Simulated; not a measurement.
# V_N-Pt_Al (+2) in a 72-atom cell of AlN (P6_3mc), part 2 of 2

Aim: the structure, spin and electronic states of V_N-Pt_Al in AlN (P6_3mc) with charge +2. The model is a cell of 72 host atoms with 1 site emptied and Pt put on another atom's site.

Plane-wave PAW DFT, r2SCAN; relaxation and single points of a defect supercell at fixed charge in a uniform background.

So far: The starting structure; Geometry, r2SCAN.

### Step 3. Single point on the relaxed structure

Level of this step: plane-wave PAW DFT, r2SCAN; single point of a charged defect supercell on the structure relaxed with r2SCAN; PAW set soft_1.

The relaxed structure is kept and the sampling changed to a 2×2×2 shifted mesh. This run also reports how far each state near the gap is spread.

The sampling is now a 2×2×2 shifted mesh.

The input, qp2.point/input.yaml:

```yaml
crystal:
  checkpoint: "../qp2.relax.run"
  host: checkpoint
total_charge: 2
basis:
  ecutwfc: 500
  xc_grid: 2
hamiltonian:
  xc: r2scan
  pseudopotentials: { kind: paw, paw: { folder: soft_1 } }
kpoints:
  mp_grid: { grid: [2, 2, 2], shift: [0.5, 0.5, 0.5] }
scf:
  occupations: { method: fermi_dirac, width: 0.01 }
  max_iter: 60
output:
  forces: true
  eigenvalues: true
  charged_corrections:
    epsilon: [4.49, 4.49, 4.72]
    static_epsilon: [8.15, 8.15, 9.65]
    defect_position: [0.666667, 0.5, 0.47]
  eigenstates: { localisation: true }
  populations: true
  band_densities: [{ bands: [v1, v1] }, { bands: [c1, c1] }]
  write_density: true
  write_potential: true
  volumetric_format: npy
checkpoint:
  read: "../qp2.relax.run"
  write: "../qp2.point.run"
  compress: false
  write_wavefunctions: false
  write_every: 100000
```

Started as:

```
dft run input.yaml --threads 4 --pin off --max-ram 15073MiB --backend cpu --events-out ev --progress --plain --runs-dir out
```

Numbers of over 12 decimals in the logs are rounded to 6 here.

What it wrote:

```text
[...]
crystal.checkpoint: the structure is that of <dir>, a `relax` run, at its step 10: its result, under r2scan at a charge of 2 e; 71 atoms read, 0 with a starting moment; crystal.structure_sha256 for this input is
[...]
Crystal: 71 atoms, lattice volume = 748.907 Å³
Basis set: ecut = 500 eV, 18913 PW (Γ), exchange–correlation on 144×144×150 points (8 copies of the dense FFT grid, shifted against one another)
Bands: 219, of which v1, the nominal top of the filled ones, is band 148 counted from 1 (147 counted from 0)
Symmetry: 1 space group operations
[...]
k-points: 4 of 8 (time reversal used)
[...]
Stability of the state it starts from, as read at its close in the unpolarized treatment: not read negative (Ritz values of 1 − χ₀K, real part plus size of imaginary part, from 1.0 to 1.5, by its mixing steps under no symmetry)
[...]
SCF iter   8: F=-45045.968877 eV  HF=-45045.968877 eV  |F-HF|=1.29e-8  |Δ(HF+E_count)|=   2.71e-9  Δρ=2.91e-6  dr2=6.97e-8  dr2_τ=1.28e-8  ethr=3.38e-11  ⟨swp⟩=11.2  Hψ=5871  notcnv=0
SCF 1 converged in 8 iterations: F = -45045.968877 eV  dr2 = 6.97e-8
[...]
SCF converged after 8 iterations
Free energy (F): -45045.968877 eV
[...]
Internal energy: -45045.968877 eV  (E = F + TS)
E sigma→0 (E₀):  -45045.968877 eV
Fermi energy:    8.389600 eV
[...]
--- Forces (eV/Å), atoms counted from 1 ---
  atom   1  Al     0.02236691    -0.02716373     0.03041669
  atom   2  Al     0.00890232    -0.04340018    -0.03306802
  [... 23 atoms left out ...]
  atom  26  Al     0.03367615     0.01935537    -0.05202210
  [... 6 atoms left out ...]
  atom  33  Al     0.06518180    -0.03309735    -0.02782929
  atom  34  Al    -0.06648957     0.05601705    -0.02011388
  [... 1 atom left out ...]
  atom  36  Al     0.04985793    -0.02447521    -0.02876027
  [... 2 atoms left out ...]
  atom  39  N     -0.01403171    -0.00164896    -0.00372126
  [... 17 atoms left out ...]
  atom  57  Pt    -0.02459861    -0.00238286     0.04119438
  atom  58  N     -0.00593984    -0.11421989    -0.01663545
  atom  59  N     -0.04377553    -0.00359667     0.00486885
  [... 3 atoms left out ...]
  atom  63  N     -0.05464580     0.03418534     0.01301648
  [... 2 atoms left out ...]
  atom  66  N      0.12293704     0.06091803     0.04301888
  [... 5 atoms left out ...]
  max |Σ_I F_I| component: 1.43e-2 eV/Å
[...]
F Makov-Payne    = n/a  (the rows are of the electrons' constant alone; dft place-levels tells what screens the charge)
[...]
--- Band table (eV) ---
[...]
[... further k-points left out ...]
--- Löwdin populations: 71 sites ---
  site symbol       q [e]
     0     Al      1.8434
     1     Al      1.8409
  [... 23 atoms left out ...]
    25     Al      1.9035
  [... 6 atoms left out ...]
    32     Al      1.9116
    33     Al      1.9568
  [... 1 atom left out ...]
    35     Al      1.8699
  [... 2 atoms left out ...]
    38      N      6.0466
  [... 17 atoms left out ...]
    56     Pt     17.0962
    57      N      5.9981
    58      N      6.0005
  [... 3 atoms left out ...]
    62      N      5.8545
  [... 2 atoms left out ...]
    65      N      5.9514
  [... 5 atoms left out ...]
  spilling = 0.008159 (of n_electrons = 296.000000)
--- Band densities, each state counted as filled ---
  window                                       electrons  max residual (eV)  cut levels
  bands: [v1, v1]                               2.000000            9.5e-10           0
  bands: [c1, c1]                               2.000000             6.3e-5           0
```

It took 78 s on 4 threads of Arm Neoverse V2, shared host; peak memory 4 GiB; 4.8 min of CPU time.

Under r2SCAN at a 2×2×2 shifted mesh the largest force component on this structure is 0.12 eV/Å, so it isn't at rest in these settings.

From eigenstates.tsv, first k-point; energies on the run's zero. The participation number counts the atoms that a state is spread over, of 71; bands count from 0.

```csv
spin,band,energy (eV),occupation,participation,largest share on,share
both,142,6.714,2.00,36.6,N23,0.06
both,143,6.746,2.00,30.1,Pt57,0.11
both,144,6.798,2.00,36.4,Pt57,0.05
both,145,6.949,2.00,21.9,Pt57,0.15
both,146,7.098,2.00,9.7,Pt57,0.26
both,147,8.204,2.00,5.3,Pt57,0.36
both,148,8.805,0.00,7.0,Pt57,0.31
both,149,9.220,0.00,5.3,Pt57,0.38
both,150,12.321,0.00,13.4,Al26,0.19
both,151,12.580,0.00,17.4,Al33,0.17
both,152,12.788,0.00,14.4,Al34,0.17
```

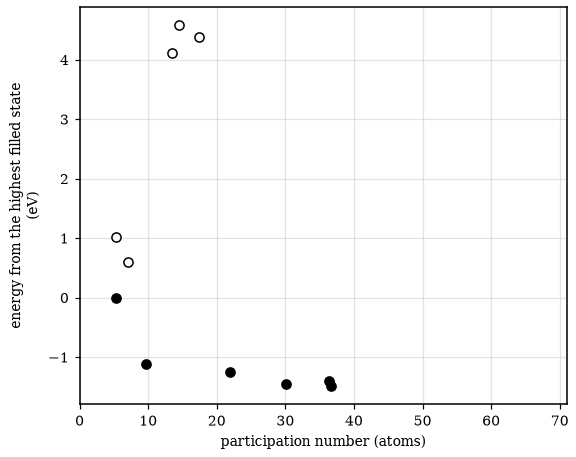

States next to the filling edge at the first k-point: energy against spread. Filled marks are occupied, open marks empty.

Under r2SCAN at the first k-point of a 2×2×2 shifted mesh, the highest filled state is spread over 5 of 71 atoms, and the lowest empty one, 0.60 eV above it, is spread over 7 of 71 atoms.

Löwdin populations of the atoms near the centre, and their excess over far atoms of the same element, which can also hold differences between inequivalent host sites (the log counts sites from 0):

```csv
atom,distance from the centre (Å),electrons,excess
Pt57,0.72,17.096,-
N63,2.29,5.855,-0.201
Al34,2.45,1.957,0.111
N66,2.50,5.951,-0.104
N58,2.56,5.998,-0.058
Al26,2.56,1.904,0.057
Al33,2.64,1.912,0.065
N59,2.80,6.000,-0.055
```

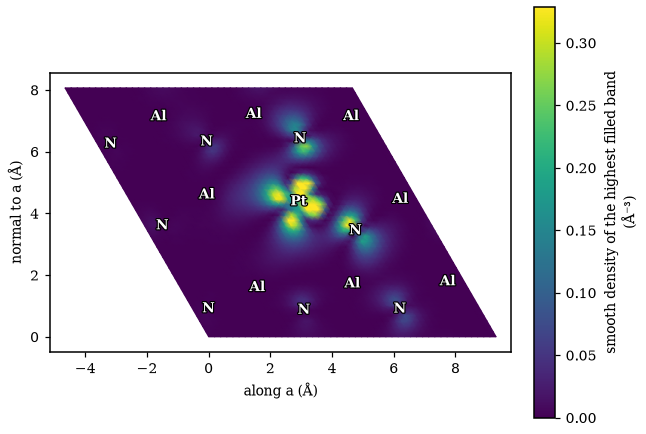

Smooth density of the highest filled band in the ab plane at fractional z = 0.470, through the centre, with atoms of Al and N and Pt within 0.45 Å of it.

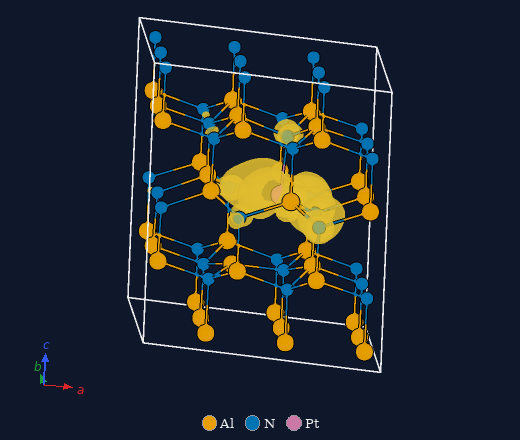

Surface of smooth density of the highest filled band = 0.022 Å⁻³, which holds about 70 % of the integral of its size.

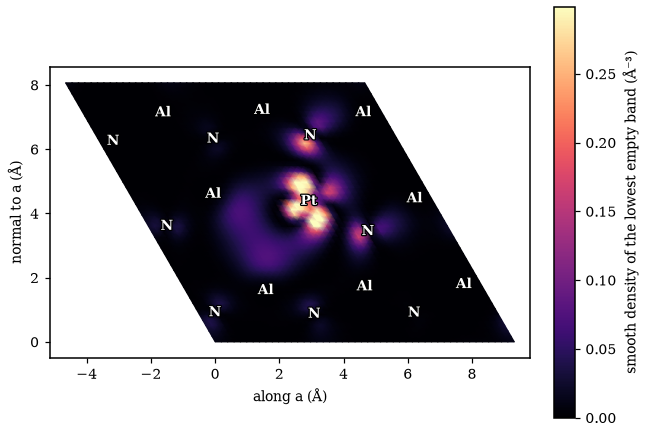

Smooth density of the lowest empty band in the ab plane at fractional z = 0.470, through the centre, with atoms of Al and N and Pt within 0.45 Å of it.

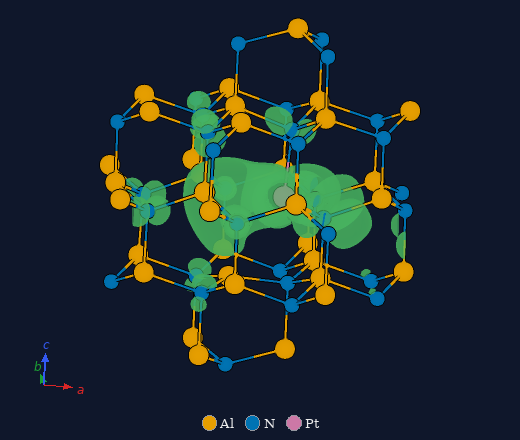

Surface of smooth density of the lowest empty band = 0.015 Å⁻³, which holds about 70 % of the integral of its size. Atoms within 5.5 Å of the centre are drawn.

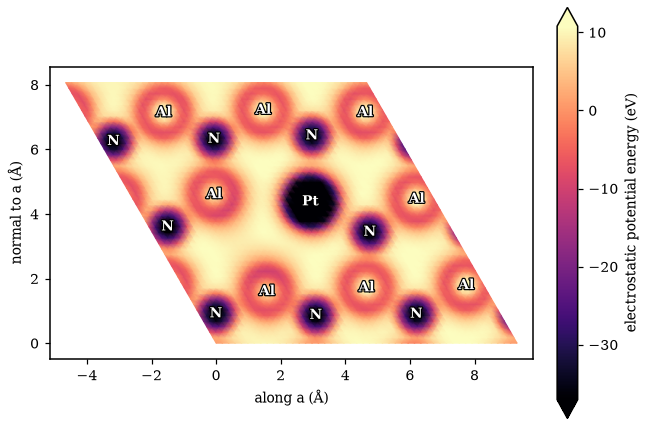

Electrostatic potential energy in the ab plane at fractional z = 0.470, through the centre, with atoms of Al and N and Pt within 0.45 Å of it. With pseudopotentials it is smooth inside the atoms' cores, unlike the true potential.

From the caveats of place-levels on the r2SCAN run of this state at a 2×2×2 shifted mesh, each cut to its opening words:

- charge +2: it parts from the run at its places by a charge that spreads by about 1.7 Å along one vector (1.4 Å or more is wide), by its potential at epsilon [4.49, 4.49, [...]
- charge +2: its alignment with the host at atomic sites is doubtful: the mean over the far sites moves by -0.0817 eV from their farther parts to their nearer, more than [...]
- charge +2: the far atoms show a dipole or second moment of the defect's charge, for which the correction takes or leaves out 0.086 eV: further moments aren't read, and [...]

### Step 4. Summary of results

```json
{
  "charge": "+2",
  "total moment": "none, the run has no spin polarisation",
  "energy over the lowest state of this charge, uncorrected": "0.25 eV",
  "energy gained in the first finished relaxation of this state as set up": "3.32 eV, from the randomly displaced start",
  "largest displacement from the ideal sites": "0.33 Å",
  "atoms nearest to the centre": "Pt 0.72, N 2.29, Al 2.45, N 2.50, N 2.56, Al 2.56 Å",
  "correction by place-levels, image charge and alignment (r2SCAN)": "1.41 eV",
  "highest filled state at the first k-point": "spread over 5 of 71 atoms",
  "lowest empty state at the first k-point": "0.60 eV above it, spread over 7 of 71 atoms"
}
```

At charge +2 the cell relaxes by 3.32 eV from its start (a figure that depends in part on that start) in its first finished relaxation; after the last one (r2SCAN) atoms stand up to 0.33 Å from the ideal sites; at the first k-point the highest filled state is spread over 5 of 71 atoms and the lowest empty one lies 0.60 eV above it. place-levels (r2SCAN) holds charge +2 at 2 μB (lowest) and 0 μB (0.27 eV over the lowest), and puts (+3/+2) at -0.12 eV and (+2/+1) at 0.54 eV above the valence top, with a gap of 4.88 eV. Another run of this charge, with another spin or start, lies 0.25 eV lower under r2SCAN at a 2×2×2 shifted mesh, so this is not the ground state. The energy fell by 3.319 eV from the randomly displaced start; against the sites as typed, Pt57 ends farthest off, by 0.33 Å, once the mean shift is taken out. What this leaves open: r2SCAN makes the gap too small and tends to spread out bound carriers; spin–orbit coupling, which can matter with heavy atoms, is left out; force components of up to 0.12 eV/Å remain in a run at the final settings.

[Logs are printed without paths, hosts, clocks, repeated set-up lines and the standing remarks that a program may print on its own settings, such as how far it seeks lower states.]

[Hosts, paths, dates, database ids (printed as entryN), source tags and the programs' standing remarks are cut or masked in the printed files.]

[A defect's name tells the site on which it was built; relaxed atoms can leave that site.]

[For some hosts the program warned that the k-mesh of the response run may be too coarse for force constants and the static dielectric constant; such warnings are not shown here.]
